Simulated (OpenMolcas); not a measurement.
**Multiconfigurational calculation, with input and output: Mn⁴⁺**

- system: Mn⁴⁺, among 6 point charges of −1.3 e at 2.15 Å, octahedron (Oh), whose field is part of the energies.
- method: state-averaged CASSCF, active space 3 electrons in the shell 3d, basis ANO-RCC-VTZP, DKH2 scalar Hamiltonian, spin-orbit coupling by RASSI with atomic mean-field integrals (OpenMolcas)

### Input file
```
&GATEWAY
Coord
1

Mn 0.0 0.0 0.0
Basis=ANO-RCC-VTZP
Group=XYZ
NoMove
AngMom=0.0 0.0 0.0
AMFI
XField
3 Angstrom 0
2.150000 0.000000 0.000000 -1.300000
0.000000 2.150000 0.000000 -1.300000
0.000000 0.000000 2.150000 -1.300000
&SEWARD
&RASSCF
FileOrb=start.orb
Symmetry=1
Spin=4
nActEl=3 0 0
Inactive=3 6
Ras2=5 0
CIRoot=10 10 1
SDav=10
CIMx=300
Iter=120 100
PrWF=0.3
OrbListing=Nothing
MaxOrb=0
>>> COPY $Project.JobIph JOB001
&RASSCF
FileOrb=start.orb
Symmetry=1
Spin=2
nActEl=3 0 0
Inactive=3 6
Ras2=5 0
CIRoot=40 40 1
SDav=40
CIMx=300
Iter=120 100
PrWF=0.3
OrbListing=Nothing
MaxOrb=0
>>> COPY $Project.JobIph JOB002
&RASSI
NrOfJobIphs=2 10 40
1 2 3 4 5 6 7 8 9 10
1 2 3 4 5 6 7 8 9 10 11 12 13 14 15 16 17 18 19 20 21 22 23 24 25 26 27
28 29 30 31 32 33 34 35 36 37 38 39 40
IphNames
JOB001
JOB002
EJob
SpinOrbit
DIPRint=1.0
SOCoupling=1000.0
Subsets=2
Property=9
'ANGMOM' 1 'ANGMOM' 2 'ANGMOM' 3 'MLTPL  1' 1 'MLTPL  1' 2 'MLTPL  1' 3
'AMFI' 1 'AMFI' 2 'AMFI' 3
SOProperty=3
'ANGMOM' 1 'ANGMOM' 2 'ANGMOM' 3
```

The file start.orb holds starting orbitals from an earlier step. A driver script formed the levels outside the program, from RASSI's spin-orbit matrix and the active-space energies, averaged over the components of each term or state.

Launched with:
```bash
OMP_NUM_THREADS=1 MOLCAS_MEM=1689 MOLCAS_PROJECT=a pymolcas a.inp > a.log  # once for each step of the input, in one work folder
```

### Log (extracts)
```
--- SEWARD ---
Basis set label: MN.ANO-RCC...6S5P3D2F1G.

      Electronic valence basis set:
      ------------------
      Associated Effective Charge  25.000000 au
      Associated Actual Charge     25.000000 au
      Nuclear Model: Point charge

      Shell  nPrim  nBasis  Cartesian Spherical Contaminant
         s      21       6        X
         p      15       5        X
         d      10       3                 X
         f       6       2                 X
         g       4       1                 X
                  Relativistic Douglas-Kroll-Hess integrals:
                    - DKH order of Hamiltonian: 2
                    - DKH order of Properties : 0
                  Atomic mean-field integrals
--- RASSCF ---
Wave function specifications:
      -----------------------------

      Number of closed shell electrons          18
      Number of electrons in active shells       3
      Max number of holes in RAS1 space          0
      Max nr of electrons in RAS3 space          0
      Number of inactive orbitals                9
      Number of active orbitals                  5
      Number of secondary orbitals              45
      Spin quantum number                      1.5
      State symmetry                             1
Orbital specifications:
      -----------------------

      Symmetry species                           1   2
                                                ag  au
      Frozen orbitals                            0   0
      Inactive orbitals                          3   6
      Active orbitals                            5   0
      RAS1 orbitals                              0   0
      RAS2 orbitals                              5   0
      RAS3 orbitals                              0   0
      Secondary orbitals                        22  23
      Deleted orbitals                           0   0
      Number of basis functions                 30  29
      Number of CSFs                            10
      Number of root(s) required                10
      Iter CI   SX   CI       RASSCF       Energy    max ROT     max BLB   max BLB  Level Ln srch  Step   QN
          iter iter root      energy       change     param      element    value   shift minimum  type update
 Nr of preliminary CI iterations:   1
      Total energies have been shifted. Add                -1000.00 au
        1   1    9    0  -160.79348636    0.00E+00  -2.29E-01*   5  11 2 -5.89E-01*  0.00   0.00    SX    NO
        2   1    9    0  -161.18723643   -3.94E-01* -2.96E-02    4  10 2  2.26E-01*  0.00   0.00    SX    NO
        3   1    9    0  -161.20792717   -2.07E-02* -2.16E-02    6  12 2 -6.80E-02*  0.00   0.00    SX    NO
        4   1    8    0  -161.21122813   -3.30E-03*  1.07E-02    6  12 2  3.33E-02*  0.00   0.00    SX    NO
        5   1    8    0  -161.21184268   -6.15E-04*  3.83E-03    4  10 2 -1.43E-02*  0.00   0.69    QN   YES
        6   1    6    0  -161.21200858   -1.66E-04* -1.74E-04    4  10 2 -2.87E-04*  0.00   1.02    QN   YES
        7   1    6    0  -161.21200872   -1.40E-07*  4.38E-05    4  10 2  4.85E-05   0.00   0.82    QN   YES
        8   1    4    0  -161.21200873   -1.08E-08*  3.22E-06    3  11 1 -7.01E-06   0.00   0.97    QN   YES
        9   1    3    0  -161.21200873   -5.16E-11   4.73E-07    8  21 1 -5.92E-07   0.00   0.95    QN   YES
      Convergence after  9 iterations
       10   1    3    0  -161.21200873    2.27E-13   4.73E-07    6  14 1  1.03E-07   0.00   0.95    QN   YES
      Natural orbitals and occupation numbers for root  1
      sym 1:   1.000000   1.000000   0.000000   1.000000   0.000000
      Natural orbitals and occupation numbers for root  2
      sym 1:   1.000000   0.327144   0.672856   0.672856   0.327144
      Natural orbitals and occupation numbers for root  3
      sym 1:   1.000000   0.310175   0.310175   0.689825   0.689825
::    RASSCF root number  1 Total energy:  -1161.24570429
::    RASSCF root number  2 Total energy:  -1161.24039130
::    RASSCF root number  3 Total energy:  -1161.24039130
::    RASSCF root number  4 Total energy:  -1161.24039130
::    RASSCF root number  5 Total energy:  -1161.23617018
::    RASSCF root number  6 Total energy:  -1161.23617018
::    RASSCF root number  7 Total energy:  -1161.23617018
::    RASSCF root number  8 Total energy:  -1161.14823286
::    RASSCF root number  9 Total energy:  -1161.14823286
::    RASSCF root number 10 Total energy:  -1161.14823286
--- RASSCF ---
Wave function specifications:
      -----------------------------

      Number of closed shell electrons          18
      Number of electrons in active shells       3
      Max number of holes in RAS1 space          0
      Max nr of electrons in RAS3 space          0
      Number of inactive orbitals                9
      Number of active orbitals                  5
      Number of secondary orbitals              45
      Spin quantum number                      0.5
      State symmetry                             1
Orbital specifications:
      -----------------------

      Symmetry species                           1   2
                                                ag  au
      Frozen orbitals                            0   0
      Inactive orbitals                          3   6
      Active orbitals                            5   0
      RAS1 orbitals                              0   0
      RAS2 orbitals                              5   0
      RAS3 orbitals                              0   0
      Secondary orbitals                        22  23
      Deleted orbitals                           0   0
      Number of basis functions                 30  29
      Number of CSFs                            40
      Number of root(s) required                40
      Iter CI   SX   CI       RASSCF       Energy    max ROT     max BLB   max BLB  Level Ln srch  Step   QN
          iter iter root      energy       change     param      element    value   shift minimum  type update
 Nr of preliminary CI iterations:   1
      Total energies have been shifted. Add                -1000.00 au
        1   1    6    0  -161.07894286    0.00E+00   1.31E-02    6  14 1 -1.20E-02*  0.00   0.00    SX    NO
        2   1    8    0  -161.07966587   -7.23E-04*  4.11E-03    6  10 2 -1.27E-02*  0.00   0.00    SX    NO
        3   1    7    0  -161.07974489   -7.90E-05* -2.10E-03    6  10 2  4.45E-03*  0.00   0.00    SX    NO
        4   1    7    0  -161.07976044   -1.55E-05* -9.33E-04    6  10 2 -2.28E-03*  0.00   0.00    SX    NO
        5   1    7    0  -161.07976377   -3.33E-06* -2.96E-04    6  10 2  1.04E-03*  0.00   0.68    QN   YES
        6   1    4    0  -161.07976469   -9.14E-07* -1.52E-06    3  11 1  3.42E-06   0.00   1.00    QN   YES
        7   1    3    0  -161.07976469   -1.25E-11   2.81E-07    6  19 1  3.79E-07   0.00   0.94    QN   YES
      Convergence after  7 iterations
        8   1    3    0  -161.07976469   -2.27E-12   2.81E-07    1  10 2  5.20E-08   0.00   0.94    QN   YES
      Natural orbitals and occupation numbers for root  1
      sym 1:   0.808881   0.806777   0.391670   0.301863   0.690810
      Natural orbitals and occupation numbers for root  2
      sym 1:   0.391670   0.730868   0.301863   0.728764   0.846835
      Natural orbitals and occupation numbers for root  3
      sym 1:   0.513561   0.722910   0.340067   0.704063   0.719399
::    RASSCF root number  1 Total energy:  -1161.14813933
::    RASSCF root number  2 Total energy:  -1161.14813933
::    RASSCF root number  3 Total energy:  -1161.14785280
::    RASSCF root number  4 Total energy:  -1161.14785280
::    RASSCF root number  5 Total energy:  -1161.14785280
::    RASSCF root number  6 Total energy:  -1161.14781255
::    RASSCF root number  7 Total energy:  -1161.14553862
::    RASSCF root number  8 Total energy:  -1161.14553862
::    RASSCF root number  9 Total energy:  -1161.14553862
::    RASSCF root number 10 Total energy:  -1161.11988894
::    RASSCF root number 11 Total energy:  -1161.11988894
::    RASSCF root number 12 Total energy:  -1161.11988894
::    RASSCF root number 13 Total energy:  -1161.11800256
::    RASSCF root number 14 Total energy:  -1161.11800256
::    RASSCF root number 15 Total energy:  -1161.11800256
::    RASSCF root number 16 Total energy:  -1161.11542401
::    RASSCF root number 17 Total energy:  -1161.11542401
::    RASSCF root number 18 Total energy:  -1161.11497469
::    RASSCF root number 19 Total energy:  -1161.11497469
::    RASSCF root number 20 Total energy:  -1161.11497469
::    RASSCF root number 21 Total energy:  -1161.11419939
::    RASSCF root number 22 Total energy:  -1161.11419939
::    RASSCF root number 23 Total energy:  -1161.11419939
::    RASSCF root number 24 Total energy:  -1161.10525561
::    RASSCF root number 25 Total energy:  -1161.10525561
::    RASSCF root number 26 Total energy:  -1161.10525561
::    RASSCF root number 27 Total energy:  -1161.10386459
::    RASSCF root number 28 Total energy:  -1161.10386459
::    RASSCF root number 29 Total energy:  -1161.02790065
::    RASSCF root number 30 Total energy:  -1161.02687820
--- RASSI ---
SPIN-FREE ENERGIES:
  (Shifted by EMIN (a.u.) =      -1161.2457042939)

 SF State       Relative EMIN(au)   Rel lowest level(eV)    D:o, cm**(-1)      L_eff

     1             0.0000000000        0.0000000000              0.0000         3.0
     2             0.0053129934        0.1445739155           1166.0673         3.0
     3             0.0053129934        0.1445739155           1166.0673         3.0
     4             0.0053129934        0.1445739155           1166.0673         3.0
     5             0.0095341185        0.2594365812           2092.4971         3.0
     6             0.0095341185        0.2594365812           2092.4971         3.0
     7             0.0095341185        0.2594365812           2092.4971         3.0
     8             0.0974714339        2.6523328350          21392.5070         1.0
     9             0.0974714339        2.6523328350          21392.5070         1.0
    10             0.0974714339        2.6523328350          21392.5070         1.0
    11             0.0975649651        2.6548779494          21413.0347         4.0
    12             0.0975649651        2.6548779494          21413.0347         4.0
    13             0.0978514907        2.6626747073          21475.9198         4.0
    14             0.0978514907        2.6626747073          21475.9198         4.0
    15             0.0978514907        2.6626747073          21475.9198         4.0
    16             0.0978917478        2.6637701585          21484.7553         4.0
    17             0.1001656694        2.7256467196          21983.8234         4.0
    18             0.1001656694        2.7256467196          21983.8234         4.0
    19             0.1001656694        2.7256467196          21983.8234         4.0
    20             0.1258153586        3.4236103191          27613.2795         3.9
    21             0.1258153586        3.4236103191          27613.2795         3.9
    22             0.1258153586        3.4236103191          27613.2795         3.9
    23             0.1277017332        3.4749411852          28027.2908         4.9
    24             0.1277017332        3.4749411852          28027.2908         4.9
    25             0.1277017332        3.4749411852          28027.2908         4.9
    26             0.1302802881        3.5451072403          28593.2182         4.8
    27             0.1302802881        3.5451072403          28593.2182         4.8
    28             0.1307296024        3.5573337040          28691.8313         4.6
    29             0.1307296024        3.5573337040          28691.8313         4.6
    30             0.1307296024        3.5573337040          28691.8313         4.6
    31             0.1315049031        3.5784307105          28861.9901         3.6
    32             0.1315049031        3.5784307105          28861.9901         3.6
    33             0.1315049031        3.5784307105          28861.9901         3.6
    34             0.1404486811        3.8218033080          30824.9225         2.3
    35             0.1404486811        3.8218033080          30824.9225         2.3
    36             0.1404486811        3.8218033080          30824.9225         2.3
    37             0.1418397077        3.8596550725          31130.2176         2.3
    38             0.1418397077        3.8596550725          31130.2176         2.3
    39             0.2178036442        5.9267390875          47802.3745         3.0
    40             0.2188260978        5.9545614687          48026.7772         3.0
Eigenvalues of complex Hamiltonian:
   -----------------------------------
  (Shifted by EMIN (a.u.) =      -1161.2457042939)

 SO State       Relative EMIN(au)   Rel lowest level(eV)    D:o, cm**(-1)     J-value

     1            -0.0011935656        0.0000000000              0.0000         2.1
     2            -0.0011935656        0.0000000000              0.0000         2.0
     3            -0.0011935656        0.0000000000              0.0000         2.1
     4            -0.0011935656        0.0000000000              0.0000         2.0
     5             0.0040125579        0.1416658392           1142.6121         2.1
     6             0.0040125579        0.1416658392           1142.6121         2.0
     7             0.0040125579        0.1416658392           1142.6121         1.9
     8             0.0040125579        0.1416658392           1142.6121         1.9
     9             0.0041508424        0.1454287527           1172.9620         2.3
    10             0.0041508424        0.1454287527           1172.9620         2.3
    11             0.0053704698        0.1786165039           1440.6393         3.1
    12             0.0053704698        0.1786165039           1440.6393         2.7
    13             0.0053704698        0.1786165039           1440.6393         3.0
    14             0.0053704698        0.1786165039           1440.6393         2.7
    15             0.0055749809        0.1841815347           1485.5243         2.8
    16             0.0055749809        0.1841815347           1485.5243         2.8
    17             0.0083374319        0.2593516558           2091.8122         2.5
    18             0.0083374319        0.2593516558           2091.8122         2.5
    19             0.0095990160        0.2936811076           2368.6979         3.0
    20             0.0095990160        0.2936811076           2368.6979         3.4
    21             0.0095990160        0.2936811076           2368.6979         3.0
    22             0.0095990160        0.2936811076           2368.6979         3.3
    23             0.0111670648        0.3363498890           2712.8448         3.8
    24             0.0111670648        0.3363498890           2712.8448         3.8
    25             0.0111670648        0.3363498890           2712.8448         2.9
    26             0.0111670648        0.3363498890           2712.8448         3.1
    27             0.0120482579        0.3603283756           2906.2443         3.5
    28             0.0120482579        0.3603283756           2906.2443         3.5
    29             0.0956477118        2.6351854057          21254.2037         0.5
    30             0.0956477118        2.6351854057          21254.2037         0.5
    31             0.0962742425        2.6522341750          21391.7113         2.2
    32             0.0962742425        2.6522341750          21391.7113         2.2
    33             0.0962742425        2.6522341750          21391.7113         2.5
    34             0.0962742425        2.6522341750          21391.7113         2.4
    35             0.0963845096        2.6552346937          21415.9121         2.0
    36             0.0963845096        2.6552346937          21415.9121         2.0
    37             0.0963845096        2.6552346937          21415.9121         2.0
    38             0.0963845096        2.6552346937          21415.9121         2.0
    39             0.0964260382        2.6563647452          21425.0266         2.8
    40             0.0964260382        2.6563647452          21425.0266         2.8
    41             0.0983624310        2.7090566777          21850.0157         2.5
Weights of the five most important spin-orbit-free states for each spin-orbit state.

 SO State  Total energy (au)           Spin-free states, spin, and weights
 -------------------------------------------------------------------------------------------------------
    1        -0.001194       1 1.5  0.8277    3 1.5  0.0757    4 1.5  0.0687    2 1.5  0.0195    7 1.5  0.0028
    2        -0.001194       1 1.5  0.8277    3 1.5  0.0746    4 1.5  0.0498    2 1.5  0.0394    7 1.5  0.0028
    3        -0.001194       1 1.5  0.8277    2 1.5  0.0702    4 1.5  0.0534    3 1.5  0.0402    6 1.5  0.0028
    4        -0.001194       1 1.5  0.8277    2 1.5  0.0893    4 1.5  0.0466    3 1.5  0.0279    5 1.5  0.0026
    5         0.004013       4 1.5  0.3291    2 1.5  0.1767    3 1.5  0.1664    5 1.5  0.1222    6 1.5  0.1222
    6         0.004013       4 1.5  0.2848    2 1.5  0.2053    3 1.5  0.1821    5 1.5  0.1188    6 1.5  0.1045
    7         0.004013       2 1.5  0.2825    3 1.5  0.2734    7 1.5  0.1496    4 1.5  0.1163    6 1.5  0.0702
    8         0.004013       3 1.5  0.2743    2 1.5  0.2318    4 1.5  0.1660    7 1.5  0.1259    6 1.5  0.0876
    9         0.004151       3 1.5  0.3083    4 1.5  0.3083    2 1.5  0.3083    6 1.5  0.0249    7 1.5  0.0249
   10         0.004151       4 1.5  0.3083    3 1.5  0.3083    2 1.5  0.3083    5 1.5  0.0249    6 1.5  0.0249
   11         0.005370       4 1.5  0.3375    2 1.5  0.2446    3 1.5  0.1904    1 1.5  0.1223    6 1.5  0.0454
   12         0.005370       3 1.5  0.3015    2 1.5  0.2456    4 1.5  0.2254    1 1.5  0.1223    7 1.5  0.0406
```

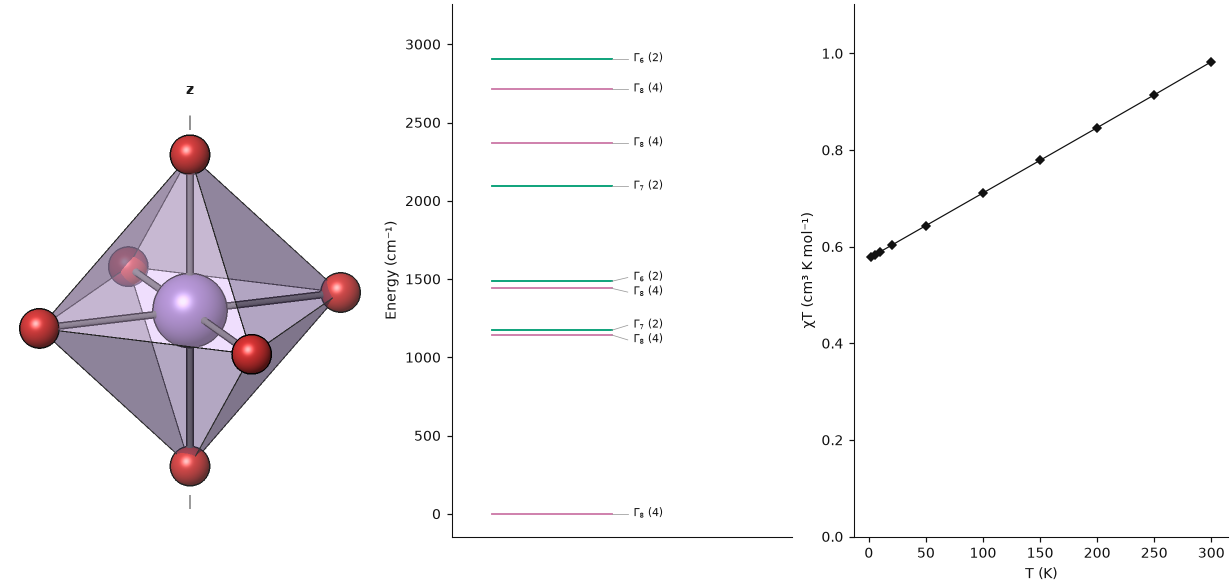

*Mn⁴⁺ (3d³) among 6 point charges of −1.3 e at 2.15 Å, arranged as: octahedron (Oh), with its levels and susceptibility. Labels give the representation in O, Td, D4 or D3 as the site allows (double group for half-integer spin) where it could be assigned and, in brackets, the degeneracy; spin-free states, where drawn, share the zero of the spin-orbit levels. Powder susceptibility by Van Vleck's formula.*

The ground level is Γ₈, 4-fold degenerate, 100 % from states of spin multiplicity 4. The next level lies at 1,140 cm⁻¹ (Γ₈). χT is 0.579 cm³ K mol⁻¹ at 2 K and 0.983 at 300 K, an effective moment of 2.80 μB.

### Summary

- outcome: converged
- energy of the lowest spin-free term: −1161.24570 hartree
- energy of the lowest spin-orbit level: −1161.24690 hartree
- largest spread among components of a term: 0.0 cm⁻¹
- hardware: 1 thread of Intel Xeon (Granite Rapids), 64 GiB of memory available, shared host
- wall time: 7.3 s

### Remarks

Without dynamic correlation the splittings between terms come out too large, often by 20 to 50 %. To bear in mind: point charges lack covalency, field too small at true ligand charges.
